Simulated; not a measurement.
## Run report: ZnO, single-point calculation

- system: ZnO (P6₃mc, 4 atoms in the cell)
- method: DFT PBEsol, scalar-relativistic, plane waves, PAW, no spin polarisation

The structure derives from a Materials Project entry. Figures and captions count atoms from 1; the log counts them from 0 in places.

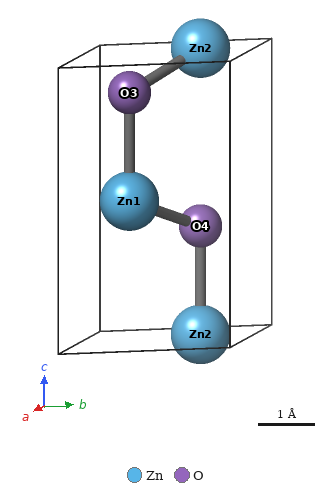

Figure 1. The input geometry (ball-and-stick view of the cell of the calculation, seen slightly off an axis; atoms are numbered from 1 in the order of the input). An atom can appear more than once, as a periodic image.

Input file
```yaml
crystal:
  lattice:
    - [3.2373510235, 0.0, 0.0]
    - [-1.6186755117, 2.8036282273, 0.0]
    - [0.0, 0.0, 5.2220613]
  atoms:
    - { symbol: Zn, position: [0.66666667, 0.33333333, 0.5005917] }
    - { symbol: Zn, position: [0.33333333, 0.66666667, 0.0005917] }
    - { symbol: O, position: [0.66666667, 0.33333333, 0.8797183] }
    - { symbol: O, position: [0.33333333, 0.66666667, 0.3797183] }
basis:
  ecutwfc: 420
kpoints:
  mp_grid: { grid: [6, 6, 4] }
hamiltonian:
  xc: pbesol
scf:
  occupations: { method: gaussian, width: 0.1 }
output:
  forces: true
  stress: true
  eigenvalues: true
```

Run on 8 threads of Arm Neoverse V1, 24 GiB of memory available, shared host.

Run as:
```bash
dft run input.yaml --threads 8 --pin off --max-ram 16384MiB --backend cpu --events-out ev --progress --plain --runs-dir out
```

Output
```
Engine: dft, aarch64-unknown-linux-gnu
Pseudopotentials: kind: paw
Pseudopotential: Zn, paw, valence charge 12, recommended cutoff 420 eV (normal), Zn.paw
Pseudopotential: O, paw, valence charge 6, recommended cutoff 420 eV (normal), O.paw
Functional definition: PBEsol
  exchange = pbesol_x
  correlation = pbesol_c
Crystal: 4 atoms, lattice volume = 47.397 Å³
Basis set: ecut = 420 eV, 941 PW (Γ), exchange–correlation on 48×48×72 points (8 copies of the dense FFT grid, shifted against one another)
Bands: 22, of which v1, the nominal top of the filled ones, is band 18 counted from 1 (17 counted from 0)
Symmetry: 12 space group operations
Space group: P63mc (ITA 186), of the structure as read, at distance tolerance 3.6e-5 Å
k-points: 21 of 144 (time reversal used)
Non-local potential: Zn, projectors of the file, l = 0: 2, l = 1: 2, l = 2: 3, l = 3: 1
Non-local potential: O, projectors of the file, l = 0: 2, l = 1: 2, l = 2: 1
PAW form: soft (Blöchl's): semilocal exchange-correlation on the pseudo side does not see the compensation charge
PAW frozen core: Zn, regenerated for the run's functional, and the local potential with it (the file was generated under x = pbe(κ = 0.804, μ = 0.2195149727645171), c = pbe(β = 0.06672455060314922))
PAW frozen core: O, regenerated for the run's functional, and the local potential with it (the file was generated under x = pbe(κ = 0.804, μ = 0.2195149727645171), c = pbe(β = 0.06672455060314922))
PAW one-centre angular grid: Zn, 590 points (default); XC on 64 Gauss nodes
PAW one-centre angular grid: O, 110 points (default); XC on 64 Gauss nodes
Initial density: superposition of atomic densities (neutral atoms: chi_scale 0, normalization atom), corrected by the library's trained network
Initial wavefunctions: pseudopotential atomic-orbital guess
Functional: x = pbesol(κ = 0.804, μ = 0.12345679012345678), c = pbesol(β = 0.046)
SCF iter   1: F=—  HF=-7684.278978 eV  |F-HF|=—  |Δ(HF+E_count)|=         —  Δρ=1.56e-2  dr2=9.30e-2  ethr=1.77e-3  ⟨swp⟩=5.4  Hψ=1979  notcnv=0
preconditioner: auto → Resta (q_TF=auto, 2.606 Å⁻¹)  ε∞=7.6  [insulator: Δε(μ)=0.556 eV  Ē_g=12.571 eV  σ=0.100 eV  W_gap=1.00  n_scr=22 (ndim 8)  ℏωp=32.4 eV  f_vac=0.034  D(μ)=0.00/eV (n_scr^D=0)  ε∞_Penn≈7.6]
SCF iter   2: F=—  HF=-7684.254794 eV  |F-HF|=—  |Δ(HF+E_count)|=   2.42e-2  Δρ=2.04e-3  dr2=9.70e-4  ethr=2.58e-4  ⟨swp⟩=3.0  Hψ=1068  notcnv=0
SCF iter   3: F=—  HF=-7684.254801 eV  |F-HF|=—  |Δ(HF+E_count)|=   6.87e-6  Δρ=1.13e-3  dr2=4.60e-4  ethr=2.69e-6  ⟨swp⟩=1.1  Hψ=496  notcnv=0
SCF iter   4: F=—  HF=-7684.254804 eV  |F-HF|=—  |Δ(HF+E_count)|=   2.88e-6  Δρ=2.42e-4  dr2=1.91e-5  ethr=1.28e-6  ⟨swp⟩=2.0  Hψ=795  notcnv=0
SCF iter   5: F=—  HF=-7684.254819 eV  |F-HF|=—  |Δ(HF+E_count)|=   1.44e-5  Δρ=1.65e-4  dr2=9.16e-6  ethr=5.30e-8  ⟨swp⟩=2.0  Hψ=812  notcnv=0
SCF iter   6: F=—  HF=-7684.254813 eV  |F-HF|=—  |Δ(HF+E_count)|=   5.36e-6  Δρ=2.06e-5  dr2=1.51e-7  ethr=2.54e-8  ⟨swp⟩=2.0  Hψ=798  notcnv=0
SCF iter   7: F=-7684.254814 eV  HF=-7684.254813 eV  |F-HF|=3.75e-8  |Δ(HF+E_count)|=   2.34e-7  Δρ=8.57e-6  dr2=3.38e-8  ethr=2.78e-10  ⟨swp⟩=5.0  Hψ=1952  notcnv=0
SCF 1 converged in 7 iterations: F = -7684.254814 eV  dr2 = 3.38e-8
  greatest PAW one-centre occupation: 0.987 electrons in one spin orbital (limit 2), on the Zn atom at site 0 (counted from 0), in its partial waves of l = 2
SCF converged after 7 iterations
Free energy (F): -7684.254814 eV
Harris-Foulkes:  -7684.254813 eV  (|F-HF|=3.75e-8)
Internal energy: -7684.254814 eV  (E = F + TS)
E sigma→0 (E₀):  -7684.254814 eV
Fermi energy:    7.487223 eV
--- Per-component energies (eV) ---
  E_band       = 61.351317
  E_kinetic    = 610.458722
  E_local      = -3995.351026  (includes V_loc(G=0)·N_el)
  E_nonlocal   = 1338.112060
  E_hartree    = 1637.362684
  E_xc         = -414.916546
  E_vxc        = -289.405009  (∫ρ·V_xc dr)
  E_paw        = -3894.624294  (= ΣΔE_a)
  E_vpaw       = -877.201540  (= ΣTr[D̂ρ^β])
  E_aug_tail   = 0.004192  (compensation charges beyond the density's cutoff)
  E_ewald      = -2966.965891
  E_core_change = 1.665286  (= ΣΔE_core)
  E_smearing   = -0.000000  (= −TS)
  E_closure    = 0.000000  (closes the sum)
  Σ components = -7684.254814   (vs F -7684.254814, Δ=0.00e0)
--- Forces (eV/Å), atoms counted from 1 ---
  atom   1  Zn    -0.00000000     0.00000000    -0.00044094
  atom   2  Zn     0.00000000    -0.00000000    -0.00044094
  atom   3  O      0.00000000    -0.00000000     0.00044243
  atom   4  O     -0.00000000     0.00000000     0.00044243
  max |Σ_I F_I| component: 2.99e-6 eV/Å
--- Stress (GPa, compression-positive) ---
       -0.896874      -0.000000       0.000000
       -0.000000      -0.896874       0.000000
       -0.000000       0.000000      -0.826805
  P = ⅓ Tr σ = -0.8735 GPa (-8.735 kbar)
--- Band table (eV; the first three rows and the last of 21) ---
  k-point 0: bands = ["-10.9260", "-10.1767", "1.3866", "1.3866", "1.3967", "1.4313", "1.5802", "1.5802", "2.5873", "2.5873", "2.8016", "2.8016", "3.0778", "6.3302", "6.3302", "7.0418", "7.1347", "7.1347", "7.8301", "12.2846", "15.2242", "19.9601"]
  k-point 1: bands = ["-10.8218", "-10.2923", "1.2165", "1.3196", "1.4026", "1.4026", "1.5383", "1.5383", "2.6294", "2.6294", "2.7822", "2.7822", "3.6930", "6.0700", "6.4500", "6.4500", "7.0192", "7.0192", "8.9863", "11.7663", "15.6993", "19.2945"]
  k-point 2: bands = ["-10.5627", "-10.5627", "1.1547", "1.1547", "1.4577", "1.4577", "1.4577", "1.4577", "2.7167", "2.7167", "2.7167", "2.7167", "4.8604", "4.8604", "6.7364", "6.7364", "6.7364", "6.7364", "10.5115", "10.5115", "17.0855", "17.0855"]
  k-point 20: bands = ["-10.0310", "-10.0310", "1.3444", "1.3444", "1.5813", "1.5813", "2.1553", "2.1553", "2.5911", "2.5911", "3.1271", "3.1271", "3.3932", "3.3932", "4.4031", "4.4031", "5.8643", "5.8643", "15.0035", "15.0035", "15.0424", "15.0425"]
```

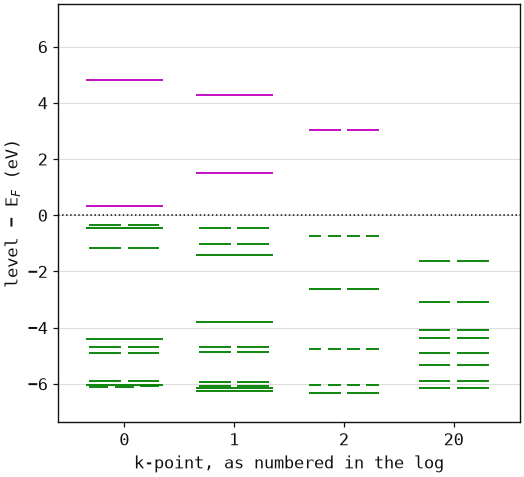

Figure 2. Kohn–Sham levels near the Fermi level (dotted) at the few k-points that the log prints; levels within 0.02 eV of each other stand side by side. Among these points the highest filled and lowest empty levels are 0.70 eV apart, which is the gap on the mesh.

Key numbers

| quantity | value |
| --- | --- |
| outcome | converged |
| space group (tolerance 0.01 Å) | P6₃mc (186) |
| electrons treated | 36 |
| free energy | −7684.2548 eV |
| Fermi energy | 7.487 eV |
| gap on the k-point mesh | 0.70 eV |
| pressure | −0.87 GPa |
| largest force (length of the vector) | under 0.001 eV/Å |
| peak memory | 0.3 GiB |

The PBEsol single point behind this (4 atoms in its input) needed 0.45 s of wall time on 8 threads of Arm Neoverse V1. The machine was shared, so the time is rough. The program was a development build.
